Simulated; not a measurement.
# Band extrema and thermoelectric coefficients of CdF2

Aim: where do the bands of CdF2 have their extrema, how heavy are electrons and holes, and what Seebeck coefficient follows?

Method: DFT LDA, scalar-relativistic, plane waves, PAW; PAW set soft_1.

### Step 1. The structure

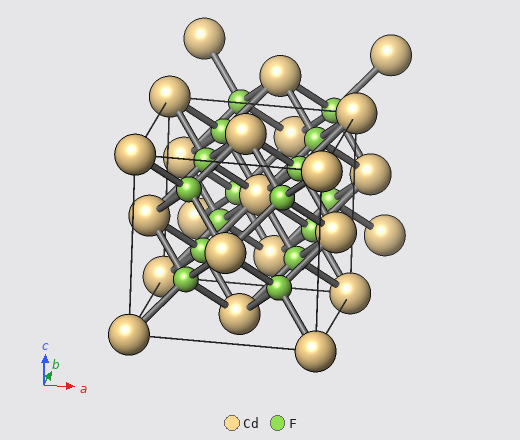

The starting structure, seen slightly off an axis (cadmium orange, fluorine green). 1×2×1 cells are drawn. This picture shows the conventional cell, with its axes. Some periodic images of atoms are drawn too.

As a file:

```cif
data_structure
_symmetry_space_group_name_H-M 'Fm-3m'
_symmetry_Int_Tables_number 225
_cell_length_a 5.3880
_cell_length_b 5.3880
_cell_length_c 5.3880
_cell_angle_alpha 90.000
_cell_angle_beta 90.000
_cell_angle_gamma 90.000
_cell_volume 156.42
loop_
_atom_site_label
_atom_site_type_symbol
_atom_site_symmetry_multiplicity
_atom_site_Wyckoff_symbol
_atom_site_fract_x
_atom_site_fract_y
_atom_site_fract_z
_atom_site_occupancy
Cd1 Cd 4 a 0.00000 0.00000 0.00000 1
F1 F 8 c 0.25000 0.75000 0.75000 1
```

### Step 2. A first look on a coarse mesh

A cheap first run: it tells metal from semiconductor and sets the mesh and the occupations of what follows.

Contents of input.yaml:

```yaml
crystal:
  lattice:
    - [0.0, 2.694, 2.694]
    - [2.694, 0.0, 2.694]
    - [2.694, 2.694, 0.0]
  atoms:
    - { symbol: Cd, position: [0.0, 0.0, 0.0] }
    - { symbol: F, position: [0.25, 0.25, 0.25] }
    - { symbol: F, position: [0.75, 0.75, 0.75] }
kpoints:
  mp_grid: { grid: [6, 6, 6] }
hamiltonian:
  xc: lda
  pseudopotentials: { kind: paw, paw: { folder: soft_1 }, xc_functional: pbe }
scf:
  occupations: { method: gaussian, width: 0.1 }
output:
  forces: true
  stress: true
  eigenvalues: true
```

On the command line:

```
dft run input.yaml --threads 4 --pin off --max-ram 10240MiB --backend cpu --events-out ev --progress --plain --runs-dir out
```

Numbers of over 12 decimals in the logs are rounded to 6 here.

The log of the run:

```text
Engine: dft, aarch64-unknown-linux-gnu
Pseudopotentials: kind: paw
Pseudopotential: Cd, paw, valence charge 20, recommended cutoff 420 eV (normal), soft_1/Cd.paw
Pseudopotential: F, paw, valence charge 7, recommended cutoff 420 eV (normal), soft_1/F.paw
Functional definition: SPW92
  exchange = slater_x
  correlation = pw_c
Crystal: 3 atoms, lattice volume = 39.104 Å³
Basis set: ecut = 420 eV, 749 PW (Γ)
Bands: 21, of which v1, the nominal top of the filled ones, is band 17 counted from 1 (16 counted from 0)
Symmetry: 48 space group operations
Space group: Fm-3m (ITA 225), of the structure as read, at distance tolerance 3.4e-5 Å
k-points: 16 of 216
Non-local potential: Cd, projectors of the file, l = 0: 3, l = 1: 2, l = 2: 2, l = 3: 1
Non-local potential: F, projectors of the file, l = 0: 2, l = 1: 2, l = 2: 1
PAW form: soft (Blöchl's): semilocal exchange-correlation on the pseudo side does not see the compensation charge
PAW frozen core: Cd, regenerated for the run's functional, and the local potential with it (the file was generated under x = pbe(κ = 0.804, μ = 0.219515), c = pbe(β = 0.066725))
PAW frozen core: F, regenerated for the run's functional, and the local potential with it (the file was generated under x = pbe(κ = 0.804, μ = 0.219515), c = pbe(β = 0.066725))
PAW one-centre angular grid: Cd, 590 points (default); XC on 64 Gauss nodes
PAW one-centre angular grid: F, 110 points (default); XC on 64 Gauss nodes
Initial density: superposition of atomic densities (chi_scale 0.1, normalization cell, long waves kept (reshape's long-wave potential 0.00 eV rms))
Initial wavefunctions: pseudopotential atomic-orbital guess
Functional: x = slater, c = lda
SCF iter   1: F=—  HF=-9712.072891 eV  |F-HF|=—  |Δ(HF+E_count)|=         —  Δρ=2.31e-1  dr2=1.78e1  ethr=3.10e-3  ⟨swp⟩=5.1  Hψ=1410  notcnv=0
preconditioner: auto → none  [insulator: Δε(μ)=1.723 eV  Ē_g=16.965 eV  σ=0.100 eV  W_gap=0.92  n_scr=14 (ndim 8)  ℏωp=30.3 eV  f_vac=0.099  D(μ)=0.25/eV (n_scr^D=0)  ε∞_Penn≈4.2]
SCF iter   2: F=—  HF=-9708.204991 eV  |F-HF|=—  |Δ(HF+E_count)|=    3.87e0  Δρ=1.57e-1  dr2=5.92e0  ethr=3.10e-3  ⟨swp⟩=3.9  Hψ=1006  notcnv=0
SCF iter   3: F=—  HF=-9706.381853 eV  |F-HF|=—  |Δ(HF+E_count)|=    1.82e0  Δρ=2.07e-2  dr2=7.84e-2  ethr=3.10e-3  ⟨swp⟩=2.9  Hψ=782  notcnv=0
SCF iter   4: F=—  HF=-9706.375624 eV  |F-HF|=—  |Δ(HF+E_count)|=   6.23e-3  Δρ=5.41e-3  dr2=3.47e-3  ethr=2.31e-4  ⟨swp⟩=2.9  Hψ=777  notcnv=0
SCF iter   5: F=—  HF=-9706.378235 eV  |F-HF|=—  |Δ(HF+E_count)|=   2.61e-3  Δρ=9.73e-4  dr2=2.34e-4  ethr=1.02e-5  ⟨swp⟩=2.2  Hψ=626  notcnv=0
SCF iter   6: F=—  HF=-9706.378284 eV  |F-HF|=—  |Δ(HF+E_count)|=   4.82e-5  Δρ=4.08e-4  dr2=4.42e-5  ethr=6.88e-7  ⟨swp⟩=2.0  Hψ=548  notcnv=0
SCF iter   7: F=—  HF=-9706.378286 eV  |F-HF|=—  |Δ(HF+E_count)|=   2.78e-6  Δρ=7.95e-5  dr2=1.95e-6  ethr=1.30e-7  ⟨swp⟩=2.2  Hψ=538  notcnv=0
SCF iter   8: F=-9706.378286 eV  HF=-9706.378286 eV  |F-HF|=5.57e-8  |Δ(HF+E_count)|=   5.30e-7  Δρ=1.49e-5  dr2=7.37e-8  ethr=2.94e-10  ⟨swp⟩=2.6  Hψ=1255  notcnv=0
SCF 1 converged in 8 iterations: F = -9706.378286 eV  dr2 = 7.37e-8
  greatest PAW one-centre occupation: 1.000 electrons in one spin orbital (limit 2), on the Cd atom at site 0 (counted from 0), in its partial waves of l = 0
SCF converged after 8 iterations
Free energy (F): -9706.378286 eV
Harris-Foulkes:  -9706.378286 eV  (|F-HF|=5.57e-8)
Internal energy: -9706.378286 eV  (E = F + TS)
E sigma→0 (E₀):  -9706.378286 eV
Fermi energy:    7.384932 eV
--- Per-component energies (eV) ---
  E_band       = -492.999794
  E_kinetic    = 832.301743
  E_local      = -4267.027264  (includes V_loc(G=0)·N_el)
  E_nonlocal   = 309.653661
  E_hartree    = 1865.670105
  E_xc         = -304.633583
  E_vxc        = -389.051718  (∫ρ·V_xc dr)
  E_paw        = -4349.481355  (= ΣΔE_a)
  E_vpaw       = -710.231508  (= ΣTr[D̂ρ^β])
  E_aug_tail   = 0.001968  (compensation charges beyond the density's cutoff)
  E_ewald      = -3793.856633
  E_core_change = 0.993073  (= ΣΔE_core)
  E_smearing   = -0.000000  (= −TS)
  E_closure    = 0.000000  (closes the sum)
  Σ components = -9706.378286   (vs F -9706.378286, Δ=0.00e0)
--- Forces (eV/Å), atoms counted from 1 ---
  atom   1  Cd    -0.00000000    -0.00000000     0.00000000
  atom   2  F     -0.00000000     0.00000000     0.00000000
  atom   3  F     -0.00000000     0.00000000    -0.00000000
  max |Σ_I F_I| component: 2.08e-17 eV/Å
--- Stress (GPa, compression-positive) ---
       -5.677282       0.000000      -0.000000
        0.000000      -5.677282      -0.000000
       -0.000000      -0.000000      -5.677282
  P = ⅓ Tr σ = -5.6773 GPa (-56.773 kbar)
--- Band table (eV; the first three rows and the last of 16) ---
  k-point 0: bands = [... 13 lower, 4.9734, 5.5111, 5.5111, 5.5111, 8.7945, 18.2952, 18.2952, 18.2952]
  k-point 1: bands = [... 13 lower, 4.7933, 5.2483, 5.5240, 5.5240, 9.7868, 17.1825, 18.6995, 18.6995]
  k-point 2: bands = [... 13 lower, 4.3527, 4.3527, 5.5745, 5.5745, 11.6735, 15.7020, 19.6041, 19.6041]
  k-point 15: bands = [... 13 lower, 3.7319, 5.1287, 5.3800, 5.9666, 13.7814, 16.3555, 17.1399, 18.4900]
```

Run time: 1 s. Hardware: 4 threads of Arm Neoverse V1, shared host; peak memory 0.27 GiB; 1.7 s of CPU time.

Numbers from this step:

```yaml
free_energy: -9706.3783 eV
pressure: -5.677 GPa
energy_per_atom: -3235.4594 eV
volume_per_atom: 13.03 Å³/atom
vbm_k: 0.1667, -0.5, -0.3333
cbm_k: 0, 0, 0
gap_on_the_ground_state_mesh: 2.828 eV
direct_gap_on_the_ground_state_mesh: 3.283 eV
```

The cell starts stretched (-5.7 GPa), and the mesh shows a gap of 2.83 eV.

### Step 3. Relaxation

Band edges move by tens of meV for each per cent of volume, so cell and ions are relaxed before anything is read from the bands.

input.yaml, the sections that differ from step 2:

```yaml
kpoints:
  mp_grid: { grid: [8, 8, 8] }
scf:
  occupations: { method: gaussian, width: 0.02 }
relax:
  adjacent_minimum: "off"
  f_tol: 0.005
  max_steps: 80
  cell: { stress_tol: 0.05 }
# crystal, hamiltonian, output: as in step 2
```

The log of the run:

```text
[...]
Crystal: 3 atoms, lattice volume = 39.104 Å³
Basis set: ecut = 420 eV, 749 PW (Γ)
Bands: 21, of which v1, the nominal top of the filled ones, is band 17 counted from 1 (16 counted from 0)
Symmetry: 48 space group operations
[...]
k-points: 29 of 512
[...]
SCF iter   1: F=—  HF=-9712.072716 eV  |F-HF|=—  |Δ(HF+E_count)|=         —  Δρ=2.31e-1  dr2=1.78e1  ethr=3.10e-3  ⟨swp⟩=5.0  Hψ=2694  notcnv=0
[...]
SCF iter   8: F=-9706.378162 eV  HF=-9706.378162 eV  |F-HF|=5.54e-8  |Δ(HF+E_count)|=   5.75e-7  Δρ=1.49e-5  dr2=7.34e-8  ethr=2.94e-10  ⟨swp⟩=2.9  Hψ=2374  notcnv=0
SCF 1 converged in 8 iterations: F = -9706.378162 eV  dr2 = 7.34e-8
[...]
relax step   1: F+E_penalty+E_count = -9706.37816193 eV  Δ(F+E_penalty+E_count) = +0.000e0 eV  max|allowed force component| = 5.975e-18 eV/Å  Δτ_max = 0.0000 Å  P = -5.676 GPa  Ω = 39.104 Å³  (8 SCF iters, dr2 threshold 1.00e-7 eV, accepted)
Crystal: 3 atoms, lattice volume = 37.238 Å³
Basis set: ecut = 420 eV, 725 PW (Γ)
[...]
iter 1 solved again at ethr=5.60e-5 eV; its pass at ethr=3.10e-3 eV (dr2=1.90e-2 eV) is discarded
[...]
SCF iter   6: F=-9706.419338 eV  HF=-9706.419338 eV  |F-HF|=9.64e-11  |Δ(HF+E_count)|=   2.42e-7  Δρ=2.36e-6  dr2=7.76e-10  ethr=8.82e-10  ⟨swp⟩=5.0  Hψ=2255  notcnv=0
SCF 2 converged in 6 iterations: F = -9706.419338 eV  dr2 = 7.76e-10
relax step   2: F+E_penalty+E_count = -9706.41933814 eV  Δ(F+E_penalty+E_count) = -4.118e-2 eV  max|allowed force component| = 1.600e-17 eV/Å  Δτ_max = 0.0000 Å  P = +0.051 GPa  Ω = 37.238 Å³  energy of the carried Pulay correction = +6.944e-3 eV  (6 SCF iters, dr2 threshold 3.00e-7 eV, accepted)
Crystal: 3 atoms, lattice volume = 37.254 Å³
[...]
SCF iter   4: F=-9706.419280 eV  HF=-9706.419280 eV  |F-HF|=2.67e-9  |Δ(HF+E_count)|=   1.39e-8  Δρ=4.11e-6  dr2=3.79e-9  ethr=1.92e-11  ⟨swp⟩=4.0  Hψ=1992  notcnv=0
SCF 3 converged in 4 iterations: F = -9706.419280 eV  dr2 = 3.79e-9
relax step   3: F+E_penalty+E_count = -9706.41927998 eV  Δ(F+E_penalty+E_count) = +5.816e-5 eV  max|allowed force component| = 1.870e-17 eV/Å  Δτ_max = 0.0000 Å  P = -0.004 GPa  Ω = 37.254 Å³  energy of the carried Pulay correction = +6.883e-3 eV  (4 SCF iters, dr2 threshold 6.53e-9 eV, accepted)
[...]
relax step   4: F+E_penalty+E_count = -9706.41403674 eV  Δ(F+E_penalty+E_count) = +5.243e-3 eV  max|allowed force component| = 1.465e-17 eV/Å  Δτ_max = 0.0000 Å  P = -0.275 GPa  Ω = 37.254 Å³  stress off target by 2.75e-1 GPa  SCF on the basis re-selected at this cell (its energy is not comparable with the rows above)  (6 SCF iters)
[...]
relax step   5: F+E_penalty+E_count = -9706.41440149 eV  Δ(F+E_penalty+E_count) = -3.648e-4 eV  max|allowed force component| = 1.850e-17 eV/Å  Δτ_max = 0.0000 Å  P = -0.000 GPa  Ω = 37.175 Å³  energy of the carried Pulay correction = +2.970e-4 eV  (4 SCF iters, dr2 threshold 1.89e-7 eV, accepted)
[...]
SCF iter   5: F=-9706.414109 eV  HF=-9706.414109 eV  |F-HF|=0.00e0  |Δ(HF+E_count)|=  4.37e-11  Δρ=1.56e-7  dr2=4.43e-12  ethr=1.00e-12  ⟨swp⟩=5.1  Hψ=2510  notcnv=0
SCF 6 converged in 5 iterations: F = -9706.414109 eV  dr2 = 4.43e-12
relax step   6: F+E_penalty+E_count = -9706.41410895 eV  Δ(F+E_penalty+E_count) = +2.925e-4 eV  max|allowed force component| = 2.005e-17 eV/Å  Δτ_max = 0.0000 Å  P = -0.008 GPa  Ω = 37.175 Å³  stress off target by 7.63e-3 GPa  SCF on the basis re-selected at this cell (its energy is not comparable with the rows above)  (5 SCF iters)
[...]
SCF converged after 5 iterations
Free energy (F): -9706.414109 eV
[...]
Internal energy: -9706.414109 eV  (E = F + TS)
E sigma→0 (E₀):  -9706.414109 eV
Fermi energy:    8.285246 eV
[...]
--- Stress (GPa, compression-positive) ---
       -0.007626      -0.000000      -0.000000
       -0.000000      -0.007626      -0.000000
       -0.000000      -0.000000      -0.007626
  P = ⅓ Tr σ = -0.0076 GPa (-0.076 kbar)
--- Band table (eV; the first three rows and the last of 29) ---
  k-point 0: bands = [... 13 lower, 5.6372, 6.3852, 6.3852, 6.3852, 9.7795, 19.3227, 19.3227, 19.3227]
  k-point 1: bands = [... 13 lower, 5.5438, 6.2312, 6.3764, 6.3764, 10.3940, 18.5970, 19.5788, 19.5788]
  k-point 2: bands = [... 13 lower, 5.2524, 5.6229, 6.3901, 6.3901, 11.7611, 17.4212, 20.2460, 20.2460]
  k-point 28: bands = [... 13 lower, 5.1271, 5.1271, 6.0473, 6.7908, 15.0257, 17.9862, 18.5376, 18.5376]
--- Relaxed structure (4 steps of the walk, 4 accepted, 2 SCFs on fresh bases) ---
  F+E_penalty+E_count = -9706.41410895 eV   max|allowed force component| = 2.005e-17 eV/Å   (the final SCF, on the basis selected at the relaxed cell)
  cell:  # Å, volume = 37.1748 Å³
    - [0, 2.648944, 2.648944]
    - [2.648944, 0, 2.648944]
    - [2.648944, 2.648944, 0]
  atoms:
    - { symbol: Cd, position: [0, 0, 0] }
    - { symbol: F, position: [0.25, 0.25, 0.25] }
    - { symbol: F, position: [0.750000, 0.750000, 0.750000] }
```

Elapsed: 2.8 s, on 4 threads; peak memory 0.31 GiB.

Step by step:

```csv
step,energy less that of the first step (eV),largest force component (eV/Å),pressure (GPa),volume (Å³)
1,0.0000,0.0000,-5.68,39.10
2,-0.0412,0.0000,0.05,37.24
3,-0.0411,0.0000,0.00,37.25
4*,-0.0359,0.0000,-0.28,37.25
5,-0.0362,0.0000,0.00,37.17
6*,-0.0359,0.0000,-0.01,37.17
```

Relaxation steps marked * repeat the geometry before them on a plane-wave basis chosen anew for their cell, so energy and pressure can jump there.

The run keeps the 48 symmetry operations that it works with, so distortions that break them were not tested.

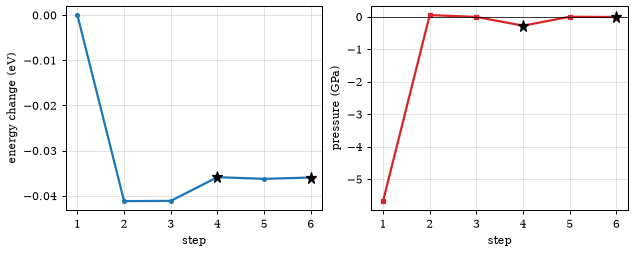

Energy and pressure along the relaxation. Stars mark steps on a basis chosen anew.

```csv
"conventional cell, symmetrised",before,after,change
a (Å),5.388,5.298,-1.7 %
b (Å),5.388,5.298,-1.7 %
c (Å),5.388,5.298,-1.7 %
volume (Å³/atom),13.03,12.39,-4.9 %
```

Final coordinates:

```
Cd F
1.0
     0.00000    2.64894    2.64894
     2.64894    0.00000    2.64894
     2.64894    2.64894    0.00000
Cd F
1 2
Direct
  0.00000 0.00000 0.00000
  0.25000 0.25000 0.25000
  0.75000 0.75000 0.75000
```

Numbers from this step:

```
free energy                         : -9706.4141 eV
pressure                            : -0.007626 GPa
energy per atom                     : -3235.4714 eV
volume per atom                     : 12.39 Å³/atom
VBM k                               : 0.25, -0.5, -0.25
gap on the ground-state mesh        : 2.989 eV
direct gap on the ground-state mesh : 3.394 eV
```

The relaxation ends with a pressure of -0.01 GPa.

### Step 4. Tight relaxation

The runs that follow take small differences, which need a base closer to rest than an ordinary relaxation gives.

Contents of input.yaml:

```yaml
crystal:
  lattice:
    - [0.0, 2.6489442907, 2.6489442907]
    - [2.6489442907, 0.0, 2.6489442907]
    - [2.6489442907, 2.6489442907, 0.0]
  atoms:
    - { symbol: Cd, position: [0.0, 0.0, 0.0] }
    - { symbol: F, position: [0.25, 0.25, 0.25] }
    - { symbol: F, position: [0.75, 0.75, 0.75] }
kpoints:
  mp_grid: { grid: [8, 8, 8] }
hamiltonian:
  xc: lda
  pseudopotentials: { kind: paw, paw: { folder: soft_1 }, xc_functional: pbe }
scf:
  occupations: { method: fixed }
output:
  forces: true
  stress: true
  eigenvalues: true
  write_density: true
  write_potential: true
  elf: true
  volumetric_format: npy
relax:
  adjacent_minimum: "off"
  f_tol: 0.001
  max_steps: 60
  cell: { stress_tol: 0.01 }
```

The log of the run:

```text
[...]
Crystal: 3 atoms, lattice volume = 37.175 Å³
Basis set: ecut = 420 eV, 725 PW (Γ)
Bands: 21, of which v1, the nominal top of the filled ones, is band 17 counted from 1 (16 counted from 0)
Symmetry: 48 space group operations
[...]
k-points: 29 of 512
[...]
SCF iter   1: F=—  HF=-9711.953285 eV  |F-HF|=—  |Δ(HF+E_count)|=         —  Δρ=2.30e-1  dr2=1.67e1  ethr=3.10e-3  ⟨swp⟩=4.6  Hψ=2278  notcnv=0  defer=51
[...]
SCF iter   8: F=-9706.414109 eV  HF=-9706.414109 eV  |F-HF|=2.85e-8  |Δ(HF+E_count)|=   5.44e-7  Δρ=1.14e-5  dr2=3.88e-8  ethr=2.94e-10  ⟨swp⟩=6.7  Hψ=4325  notcnv=0
SCF 1 converged in 8 iterations: F = -9706.414109 eV  dr2 = 3.88e-8
[...]
relax step   1: F+E_penalty+E_count = -9706.41410893 eV  Δ(F+E_penalty+E_count) = +0.000e0 eV  max|allowed force component| = 5.397e-18 eV/Å  Δτ_max = 0.0000 Å  P = -0.008 GPa  Ω = 37.175 Å³  (8 SCF iters, dr2 threshold 1.00e-7 eV, accepted)
[...]
SCF iter   6: F=-9706.414109 eV  HF=-9706.414109 eV  |F-HF|=1.82e-12  |Δ(HF+E_count)|=    0.00e0  Δρ=1.40e-8  dr2=4.17e-14  ethr=1.00e-12  ⟨swp⟩=6.1  Hψ=2504  notcnv=0
SCF 2 converged in 6 iterations: F = -9706.414109 eV  dr2 = 4.17e-14
relax step   2: F+E_penalty+E_count = -9706.41410895 eV  Δ(F+E_penalty+E_count) = -1.711e-8 eV  max|allowed force component| = 7.324e-18 eV/Å  Δτ_max = 0.0000 Å  P = -0.008 GPa  Ω = 37.175 Å³  stress off target by 7.62e-3 GPa  SCF on the basis re-selected at this cell (its energy is not comparable with the rows above)  (6 SCF iters)
basis re-selected at this cell: Δ(F+E_penalty+E_count) = -1.711e-8 eV, ΔP = +0.000 GPa vs the last step (what re-selecting the basis moved, of the pressure what is left beyond the Pulay correction that the steps carried, after the strain that the cell walked since its last selection, with what the two solves' SCF thresholds leave and, on support functions, any second-order correction that the steps lacked; it is no m [...]
SCF converged after 6 iterations
Free energy (F): -9706.414109 eV
[...]
Internal energy: -9706.414109 eV  (E = F + TS)
E sigma→0 (E₀):  -9706.414109 eV
Fermi energy:    6.790792 eV
[...]
--- Stress (GPa, compression-positive) ---
       -0.007620       0.000000      -0.000000
       -0.000000      -0.007620       0.000000
        0.000000       0.000000      -0.007620
  P = ⅓ Tr σ = -0.0076 GPa (-0.076 kbar)
--- Band table (eV; the first three rows and the last of 29) ---
  k-point 0: bands = [... 13 lower, 5.6372, 6.3852, 6.3852, 6.3852, 9.7795, 19.3227, 19.3227, 19.3227]
  k-point 1: bands = [... 13 lower, 5.5438, 6.2312, 6.3764, 6.3764, 10.3940, 18.5970, 19.5788, 19.5788]
  k-point 2: bands = [... 13 lower, 5.2524, 5.6229, 6.3901, 6.3901, 11.7611, 17.4212, 20.2460, 20.2460]
  k-point 28: bands = [... 13 lower, 5.1271, 5.1271, 6.0473, 6.7908, 15.0257, 17.9862, 18.5376, 18.5376]
--- Relaxed structure (1 steps of the walk, 1 accepted, 1 SCFs on fresh bases) ---
[...]
cell:  # Å, volume = 37.1748 Å³
    - [0.0, 2.6489442907, 2.6489442907]
    - [2.6489442907, 0.0, 2.6489442907]
    - [2.6489442907, 2.6489442907, 0.0]
  atoms:
    - { symbol: Cd, position: [0.0, 0.0, 0.0] }
    - { symbol: F, position: [0.250000, 0.250000, 0.250000] }
    - { symbol: F, position: [0.75, 0.75, 0.75] }
```

Run time: 1.1 s. Hardware: 4 threads; peak memory 0.3 GiB.

Little changed from the start: no atom moved by 0.005 Å and no cell edge by 0.1 %.

This step gave:

```
pressure : -0.007620 GPa
```

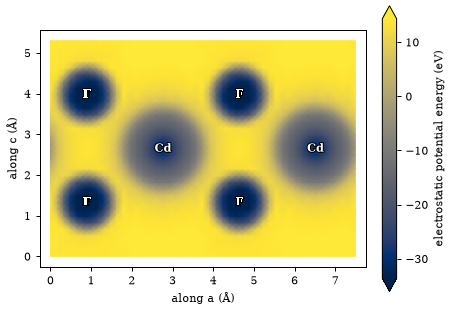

Electrostatic potential energy in the ac plane of a cell with a along [110], b along [-110] and c along [001] of the cube at fractional y = 0.000, with atoms of Cd and F within 0.2 Å of it. With pseudopotentials it is smooth inside the atoms' cores, unlike the true potential. The map starts off the cell's origin, so that atoms lie inside it.

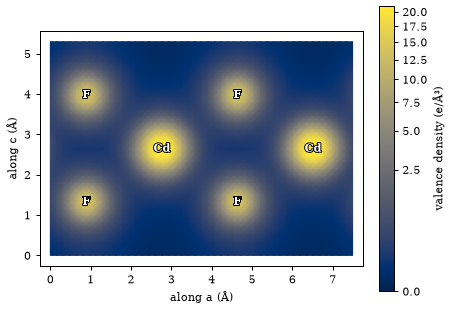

Valence density in the ac plane of a cell with a along [110], b along [-110] and c along [001] of the cube at fractional y = 0.000, with atoms of Cd and F within 0.2 Å of it. It is the smooth field of the valence electrons, not physical close to the nuclei. The map starts off the cell's origin, so that atoms lie inside it. The colour scale is stretched toward low values.

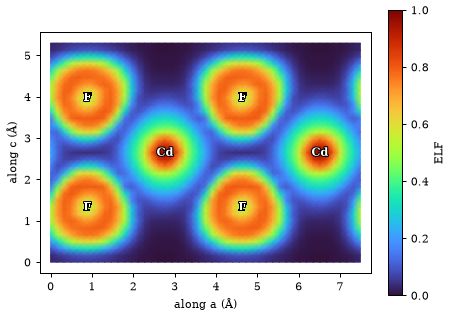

ELF in the ac plane of a cell with a along [110], b along [-110] and c along [001] of the cube at fractional y = 0.000, with atoms of Cd and F within 0.2 Å of it. It is the smooth field of the valence electrons, not physical close to the nuclei. The map starts off the cell's origin, so that atoms lie inside it.

(Part 1 of 3 ends here.)

[Launcher and loader lines and one remark on files are left out of these logs.]

[Logs are printed without paths, hosts, clocks, repeated set-up lines and the standing remarks that a program may print on its own settings, such as how far it seeks lower states.]

[Hosts, paths, dates, database ids (printed as entryN), source tags and the programs' standing remarks are cut or masked in the printed files.]
